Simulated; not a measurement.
## Knight shifts in Barium

Wanted: spin susceptibility and spin part of the Knight shift of Barium, from the response to a Zeeman field.

Program: an electronic-structure code. Level of theory: DFT, PBE, plane-wave PAW, default files (PAW set soft_2), collinear spin, scalar-relativistic. Results are calculated unless marked as measured.

The database entry behind the starting cell differs from later determinations by our own check (0.1 to 0.3 % short, probably kX units), so it need not match the best structure at ambient conditions.

### Step 1. Set-up

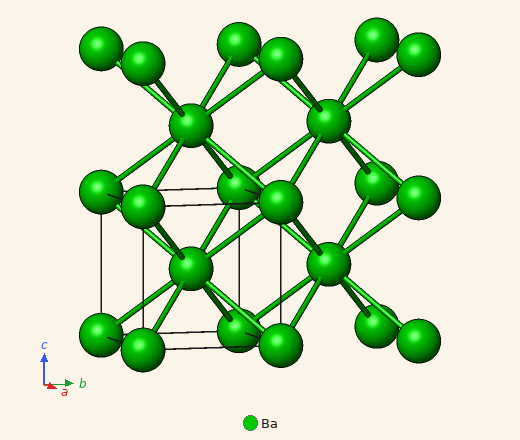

Start, viewed slightly off an axis; barium green. 1×2×2 cells are drawn. This picture shows the conventional cell, with its axes. Some periodic images of atoms are drawn too.

The cell is an entry of the Crystallography Open Database; it need not be the form that is stable at ambient conditions.

### Step 2. The crystal in a Zeeman field

A field acting on the spins alone polarises the electrons at the Fermi level, and through exchange the cores. The spin density that this leaves at a nucleus gives the contact field (2μ₀/3) μB ρ_s, and its ratio to B is the isotropic contact shift K; the spin-dipolar anisotropy is not included. The field, 200 T, is far above laboratory fields so that the moment stands clear of numerical noise; it splits the spins by 23 meV, against a smearing of 70 meV. The net moment comes from states near the Fermi level, so the mesh must be dense.

Contents of input.yaml:

```yaml
crystal:
  lattice:
    - [-2.5065, 2.5065, 2.5065]
    - [2.5065, -2.5065, 2.5065]
    - [2.5065, 2.5065, -2.5065]
  atoms:
    - { symbol: Ba, position: [0.0, 0.0, 0.0] }
kpoints:
  mp_grid: { grid: [18, 18, 18] }
scf:
  lower_state_search: "off"
  occupations: { method: fermi_dirac, width: 0.07 }
  convergence: { dr2_threshold: 1.0e-10 }
hamiltonian:
  xc: pbe
output:
  efg: { contact_densities: true, quadrupole_moments_barn: { Ba: 0.236 } }
  forces: true
  dos: { de: 0.02 }
  write_density: true
  write_potential: true
  elf: true
  volumetric_format: npy
magnetization:
  spin_polarized: true
  magnetic_field: 200
```

The run is started by

```bash
> dft run input.yaml --threads 2 --pin off --max-ram 4096MiB --backend cpu --events-out ev --progress --plain --runs-dir out
```

Numbers of over 12 decimals in the logs are rounded to 6 here.

The log of the run:

```text
[a pick of lines, long numbers rounded; other set-up, energy and force rows are left out]
Functional definition: PBE
Basis set: ecut = 420 eV, 1253 PW (Γ), exchange–correlation on 60×60×60 points (8 copies of the dense FFT grid, shifted against one another)
Symmetry: 48 space group operations
k-points: 195 of 5832
SCF iter   1: F=—  HF=-5948.359096 eV  |F-HF|=—  |Δ(HF+E_count)|=         —  Δρ=1.59e-2 (↑1.58e-2 ↓1.59e-2)  dr2=2.94e-2  dr2_m=1.37e-1  M=1.933 μB ∫|m|=1.933 μB  ethr=1.21e-4  ⟨swp⟩=1.0  Hψ=41831  notcnv=0
SCF iter   2: F=—  HF=-5949.327146 eV  |F-HF|=—  |Δ(HF+E_count)|=         —  Δρ=8.20e-3 (↑8.20e-3 ↓7.61e-3)  dr2=1.08e-2  dr2_m=3.24e-2  M=1.019 μB ∫|m|=1.019 μB  β_m=0.30  ethr=1.21e-4  ⟨swp⟩=3.2  Hψ=8803  notcnv=0
preconditioner: auto → Kerker (q_TF=auto, 2.008 Å⁻¹)  [metal: Δε(μ)=0.003 eV  Ē_g=2.925 eV  σ=0.070 eV  W_gap=0.01  n_scr=12 (ndim 8)  ℏωp=6.6 eV  f_vac=0.000  D(μ)=2.37/eV (n_scr^D=18)]
SCF iter   3: F=—  HF=-5949.334279 eV  |F-HF|=—  |Δ(HF+E_count)|=   7.13e-3  Δρ=5.92e-3 (↑5.92e-3 ↓5.49e-3)  dr2=6.44e-3  dr2_m=1.66e-2  M=1.001 μB ∫|m|=1.001 μB  β_m=0.30  ethr=1.08e-4  ⟨swp⟩=2.2  Hψ=4879  notcnv=0
SCF iter   4: F=—  HF=-5949.382095 eV  |F-HF|=—  |Δ(HF+E_count)|=   4.78e-2  Δρ=4.74e-3 (↑4.74e-3 ↓4.72e-3)  dr2=3.40e-4  dr2_m=1.28e-2  M=0.863 μB ∫|m|=0.863 μB  β_m=0.30  ethr=6.44e-5  ⟨swp⟩=2.9  Hψ=6500  notcnv=0
SCF iter   5: F=—  HF=-5949.413870 eV  |F-HF|=—  |Δ(HF+E_count)|=   3.18e-2  Δρ=4.22e-3 (↑4.22e-3 ↓4.20e-3)  dr2=3.02e-4  dr2_m=1.02e-2  M=0.748 μB ∫|m|=0.748 μB  β_m=0.30  ethr=3.40e-6  ⟨swp⟩=2.3  Hψ=6488  notcnv=0
SCF iter   6: F=—  HF=-5949.442836 eV  |F-HF|=—  |Δ(HF+E_count)|=   2.90e-2  Δρ=3.83e-3 (↑3.83e-3 ↓3.82e-3)  dr2=3.71e-5  dr2_m=8.42e-3  M=0.633 μB ∫|m|=0.633 μB  β_m=0.30  ethr=3.02e-6  ⟨swp⟩=2.4  Hψ=6564  notcnv=0
SCF iter   7: F=—  HF=-5949.466124 eV  |F-HF|=—  |Δ(HF+E_count)|=   2.33e-2  Δρ=3.45e-3 (↑3.45e-3 ↓3.43e-3)  dr2=4.86e-5  dr2_m=6.83e-3  M=0.536 μB ∫|m|=0.536 μB  β_m=0.30  ethr=3.71e-7  ⟨swp⟩=2.8  Hψ=6752  notcnv=0
SCF iter   8: F=—  HF=-5949.485837 eV  |F-HF|=—  |Δ(HF+E_count)|=   1.97e-2  Δρ=3.07e-3 (↑3.07e-3 ↓3.07e-3)  dr2=2.75e-5  dr2_m=5.44e-3  M=0.452 μB ∫|m|=0.452 μB  β_m=0.30  ethr=3.71e-7  ⟨swp⟩=2.8  Hψ=6501  notcnv=0
SCF iter   9: F=—  HF=-5949.501724 eV  |F-HF|=—  |Δ(HF+E_count)|=   1.59e-2  Δρ=2.70e-3 (↑2.70e-3 ↓2.70e-3)  dr2=1.14e-5  dr2_m=4.21e-3  M=0.383 μB ∫|m|=0.383 μB  β_m=0.30  ethr=2.75e-7  ⟨swp⟩=2.8  Hψ=6255  notcnv=0
SCF iter  10: F=—  HF=-5949.514132 eV  |F-HF|=—  |Δ(HF+E_count)|=   1.24e-2  Δρ=2.34e-3 (↑2.34e-3 ↓2.34e-3)  dr2=6.26e-6  dr2_m=3.16e-3  M=0.327 μB ∫|m|=0.327 μB  β_m=0.30  ethr=1.14e-7  ⟨swp⟩=3.0  Hψ=6411  notcnv=0
SCF iter  11: F=—  HF=-5949.523611 eV  |F-HF|=—  |Δ(HF+E_count)|=   9.48e-3  Δρ=2.01e-3 (↑2.01e-3 ↓2.01e-3)  dr2=4.44e-7  dr2_m=2.34e-3  M=0.281 μB ∫|m|=0.281 μB  β_m=0.30  ethr=6.26e-8  ⟨swp⟩=3.0  Hψ=6437  notcnv=0
SCF iter  12: F=—  HF=-5949.530642 eV  |F-HF|=—  |Δ(HF+E_count)|=   7.03e-3  Δρ=1.72e-3 (↑1.72e-3 ↓1.72e-3)  dr2=1.05e-6  dr2_m=1.71e-3  M=0.243 μB ∫|m|=0.243 μB  β_m=0.38  ethr=4.44e-9  ⟨swp⟩=4.1  Hψ=8266  notcnv=0
SCF iter  13: F=—  HF=-5949.546626 eV  |F-HF|=—  |Δ(HF+E_count)|=   1.60e-2  Δρ=7.37e-4 (↑7.28e-4 ↓7.37e-4)  dr2=2.12e-6  dr2_m=3.10e-4  M=0.120 μB ∫|m|=0.120 μB  β_m=0.81  ethr=4.44e-9  ⟨swp⟩=5.3  Hψ=10769  notcnv=0
SCF iter  14: F=—  HF=-5949.550444 eV  |F-HF|=—  |Δ(HF+E_count)|=         —  Δρ=1.18e-4 (↑1.18e-4 ↓1.17e-4)  dr2=1.65e-7  dr2_m=7.93e-6  M=0.014 μB ∫|m|=0.014 μB  β_m=0.81  ethr=4.44e-9  ⟨swp⟩=11.1  Hψ=38121  notcnv=0
SCF iter  15: F=—  HF=-5949.550492 eV  |F-HF|=—  |Δ(HF+E_count)|=   4.73e-5  Δρ=6.57e-5 (↑6.57e-5 ↓6.43e-5)  dr2=5.41e-8  dr2_m=2.43e-6  M=0.020 μB ∫|m|=0.020 μB  β_m=0.90  ethr=1.65e-9  ⟨swp⟩=3.0  Hψ=9374  notcnv=0
SCF iter  16: F=—  HF=-5949.550518 eV  |F-HF|=—  |Δ(HF+E_count)|=   2.61e-5  Δρ=9.14e-6 (↑9.14e-6 ↓8.81e-6)  dr2=3.91e-10  dr2_m=4.65e-8  M=0.026 μB ∫|m|=0.026 μB  β_m=0.95  ethr=5.41e-10  ⟨swp⟩=3.5  Hψ=7851  notcnv=0
SCF iter  17: F=—  HF=-5949.550519 eV  |F-HF|=—  |Δ(HF+E_count)|=   8.25e-7  Δρ=1.52e-6 (↑1.32e-6 ↓1.52e-6)  dr2=5.59e-11  dr2_m=1.16e-9  M=0.027 μB ∫|m|=0.027 μB  β_m=0.98  ethr=3.91e-12  ⟨swp⟩=4.0  Hψ=8579  notcnv=0
SCF iter  18: F=-5949.550519 eV  HF=-5949.550519 eV  |F-HF|=6.55e-11  |Δ(HF+E_count)|=   2.22e-8  Δρ=1.13e-7 (↑7.86e-8 ↓1.13e-7)  dr2=1.11e-11  dr2_m=4.16e-12  M=0.027 μB ∫|m|=0.027 μB  β_m=0.99  ethr=1.00e-12  ⟨swp⟩=8.5  Hψ=21757  notcnv=0
SCF iter  19: F=-5949.550519 eV  HF=-5949.550519 eV  |F-HF|=2.73e-12  |Δ(HF+E_count)|=  9.73e-11  Δρ=2.61e-8 (↑2.61e-8 ↓2.34e-8)  dr2=1.85e-12  dr2_m=1.34e-13  M=0.027 μB ∫|m|=0.027 μB  β_m=0.99  ethr=1.00e-12  ⟨swp⟩=3.9  Hψ=14928  notcnv=0
SCF iter  20: F=-5949.550519 eV  HF=-5949.550519 eV  |F-HF|=0.00e0  |Δ(HF+E_count)|=    0.00e0  Δρ=5.58e-9 (↑5.58e-9 ↓5.52e-9)  dr2=2.68e-14  dr2_m=1.45e-14  M=0.027 μB ∫|m|=0.027 μB  ethr=1.00e-12  ⟨swp⟩=3.9  Hψ=12955  notcnv=0
SCF converged after 20 iterations
Magnetization: 0.0273 μB (5.0136 up, 4.9864 down)
Absolute magnetization: 0.0273 μB (∫|ρ↑−ρ↓|, with the PAW one-centre terms)
Per-site moments (μB) at R_I (Å): [(0.013044, 1.790821)]
Free energy (F): -5949.550519 eV
Fermi energy:    5.836368 eV
--- Forces (eV/Å), atoms counted from 1 ---
--- PAW observables at the nuclei: V_zz in 10²¹ V/m², potentials from the cell's mean, atoms counted from 1 ---
  atom   1  Ba V_zz =    -0.000000   η = 0.0000   by run symmetry: forbidden   C_q = -0.0000 MHz
            electrostatic potential = -9618.601890 V   contact ρ = 2065511.942665 e/Å³   contact ρ_s (e/Å³): all electrons +0.103992, valence +0.099752
--- Band table (eV; the first three rows and the last of 390) ---
  k-point 0 ↑: bands = ["-23.0438", "-7.9959", "-7.9959", "-7.9959", "3.0719", "7.6589", "7.6589", "7.6589", "9.0547"]
  k-point 1 ↑: bands = ["-23.0425", "-8.0109", "-8.0005", "-7.9960", "3.1302", "7.6064", "7.6315", "7.7146", "8.9448"]
  k-point 2 ↑: bands = ["-23.0388", "-8.0536", "-8.0136", "-7.9962", "3.3001", "7.4668", "7.5257", "7.8804", "8.7612"]
  k-point 194 ↓: bands = ["-22.9416", "-8.2875", "-8.2875", "-8.2875", "5.3202", "5.3202", "9.8819", "9.8819", "9.8819"]
```

It took 37 s on 2 threads of Arm Neoverse N1, shared host; peak memory 0.52 GiB.

The moment is 0.0273 μB a cell, a spin susceptibility of 76.2 × 10⁻⁶ emu per mole of atoms. With 7.769 T for 1 e/Å³:

```csv
site,nucleus,contact shift (ppm),from valence states,rest (mostly cores)
Ba,137Ba,4040,3880,165
```

The split depends on the files: semicore shells that they treat as valence count in the first part.

### Step 3. Is the response linear?

The shift is a ratio that holds only while the moment grows in step with the field, so the field is doubled.

Changes to input.yaml since step 2:

```diff
@@ -18,9 +18,4 @@
   forces: true
-  dos: { de: 0.02 }
-  write_density: true
-  write_potential: true
-  elf: true
-  volumetric_format: npy
 magnetization:
   spin_polarized: true
-  magnetic_field: 200
+  magnetic_field: 400
```

The log of the run:

```text
[a pick of lines, long numbers rounded; other set-up, energy and force rows are left out]
[...]
Basis set: ecut = 420 eV, 1253 PW (Γ), exchange–correlation on 60×60×60 points (8 copies of the dense FFT grid, shifted against one another)
[... 1 set-up line as in the run before ...]
k-points: 195 of 5832
[...]
SCF converged after 20 iterations
Magnetization: 0.0546 μB (5.0273 up, 4.9727 down)
Absolute magnetization: 0.0546 μB (∫|ρ↑−ρ↓|, with the PAW one-centre terms)
Per-site moments (μB) at R_I (Å): [(0.026112, 1.790821)]
Free energy (F): -5949.550993 eV
Fermi energy:    5.837825 eV
--- Forces (eV/Å), atoms counted from 1 ---
[...]
atom   1  Ba V_zz =    -0.000000   η = 0.0000   by run symmetry: forbidden   C_q = -0.0000 MHz
[...]
```

Elapsed: 31 s, on 2 threads; peak memory 0.51 GiB.

The moment goes from 0.0273 to 0.0546 μB, a factor of 2.00, and the shift of Ba from 4040 to 4030 ppm. The response is linear on all sites, to 3 % of the larger of shift and valence part or 3 ppm; the largest move is -13 ppm, on Ba.

### Step 4. How settled the numbers are

Each row names what differs in the settings from the first run, the PAW files staying the same unless named (PBE, default files (PAW set soft_2), mesh 18×18×18, fermi dirac smearing of 0.07 eV, cutoff 420 eV, 200 T). Shifts in ppm; times on 2 threads of Arm Neoverse N1, shared host.

```csv
run,time,χ_s (10⁻⁶ emu/mol),Ba
first run,37 s,76.2,4040
fermi dirac 0.05 eV,31 s,71.5,3830
fermi dirac 0.15 eV,32 s,101,5370
fermi dirac 0.1 eV,33 s,83.3,4330
LDA,26 s,63.7,4950
"r2SCAN, cutoff 500 eV",1.9 min,93.4,4760
mesh 27×27×27,86 s,76.7,4130
```

### Step 5. Summary of results

- 137Ba contact shift: 4040 ppm
- spin susceptibility: 76.2 × 10⁻⁶ emu per mole of atoms

The spin part of the Knight shift is 4040 ppm on Ba in the first run. Widening the smearing to 0.15 eV changes the shift of Ba by +33 %. The finer mesh 27×27×27 changes the shift of Ba by +2 %, and no site by over 5 % or 5 ppm, so the mesh is near convergence at this smearing. Narrowing the smearing to 0.05 eV on the same mesh changes the shift of Ba by -5 %; a narrower smearing also needs a finer mesh, so this mixes a real change with noise. Another functional changes the shift of Ba by +23 % (LDA) and +18 % (r2SCAN, with its higher cutoff). Over the rows of this table on the first cell the shift spans 3830 to 5370 ppm on Ba. The orbital shift is left out. Spin-orbit coupling is missing.

[Logs are printed without paths, hosts, clocks, repeated set-up lines and the standing remarks that a program may print on its own settings, such as how far it seeks lower states.]

[Hosts, paths, dates, database ids (printed as entryN), source tags and the programs' standing remarks are cut or masked in the printed files.]
